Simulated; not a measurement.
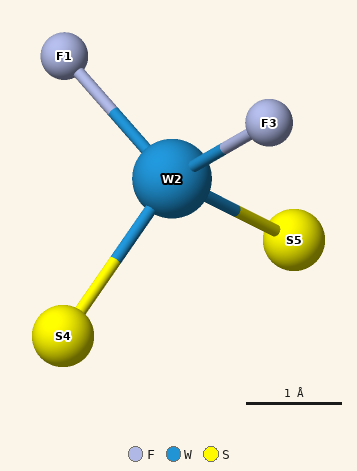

Figure 1. The structure as given in the input (ball-and-stick view, seen at a tilt; atoms are numbered from 1 in the order of the input). Sticks mark near contacts.

## Run report: WS2F2 (charge −1), single-point calculation

- system: WS2F2, charge −1, multiplicity 2
- method: UKS B3LYP/ANO-RCC-VTZP

The geometry comes from this level: PBE0-D4/def2-TZVP.

### What the program printed
```
Functional definition: B3LYP
  name "B3LYP"
  cite "Stephens, Devlin, Chabalowski & Frisch, J. Phys. Chem. 98, 11623 (1994) doi:10.1021/j100096a001"
  cite "Becke, Phys. Rev. A 38, 3098 (1988) doi:10.1103/PhysRevA.38.3098"
  cite "Lee, Yang & Parr, Phys. Rev. B 37, 785 (1988) doi:10.1103/PhysRevB.37.785"
  cite "Vosko, Wilk & Nusair, Can. J. Phys. 58, 1200 (1980) doi:10.1139/p80-159"
  parameter a0 = 0.2
  parameter ax = 0.72
  parameter ac = 0.81
  exchange = (1 - a0 - ax)*slater_x + ax*b88_x + a0*exact_x
  correlation = (1 - ac)*vwn_rpa_c + ac*lyp_c
1769 factors; integrals over basis functions are off by at most 7.1e-4 eV
mean field evaluation 1: about -466525.3616 eV, gradient 4.8e1 eV
mean field evaluation 2: about -466365.2623 eV, gradient 2.2e2 eV
mean field evaluation 4: about -466531.1693 eV, gradient 1.8e1 eV
mean field evaluation 8: about -466532.5591 eV, gradient 5.3e-1 eV
mean field evaluation 16: about -466532.5969 eV, gradient 5.1e-2 eV
mean field evaluation 32: about -466532.5976 eV, gradient 3.0e-4 eV
mean field -466532.59763108 eV, -17144.7567357899 hartree, gradient 8.2e-6 eV, S^2 0.754166; 5 other end points of the search recorded, 0 dependent functions left out
reference -466532.59789644 eV, -17144.7567455418 hartree; 63, 62 occupied and 169, 170 virtual orbitals, 1769 factors
Total energy: -466532.59789644 eV, -17144.7567455418 hartree
Relativity: scalar
```

This output came from the following input.

### Input
```yaml
crystal:
  periodic: [false, false, false]
  atoms:
    - {symbol: F, position_ang: [-0.573774, -0.380919, 1.755249]}
    - {symbol: W, position_ang: [0.053658, -0.066770, 0.052383]}
    - {symbol: F, position_ang: [1.651575, -0.911510, -0.301441]}
    - {symbol: S, position_ang: [-1.390116, -0.727415, -1.339409]}
    - {symbol: S, position_ang: [0.308657, 2.012915, -0.208181]}
basis:
  gaussian: {orbitals: ANO-RCC-VTZP, point_charges: [{charge: 1.00, position_ang: [4.747, -0.020, -0.767]}]}
total_charge: -1
magnetization: {spin_polarized: true, initial_magnetization: 1}
hamiltonian: {xc: {name: B3LYP}}
```

Command:
```bash
dft run in.yaml --threads 4 --pin off --events-out ev --progress --plain --max-ram 10444MiB
```

### Summary

```json
{"quantity": "outcome", "value": "converged"}
{"quantity": "total energy", "value": "−466532.5979 eV"}
{"quantity": "⟨S²⟩", "value": "0.754"}
{"quantity": "SCF solution under orbital rotations", "value": "stable"}
{"quantity": "hardware", "value": "4 threads of Arm Neoverse V1, 23 GiB of memory available, shared host"}
{"quantity": "wall time", "value": "60 s (CPU time 3.8 min)"}
{"quantity": "peak memory", "value": "1.4 GiB"}
```
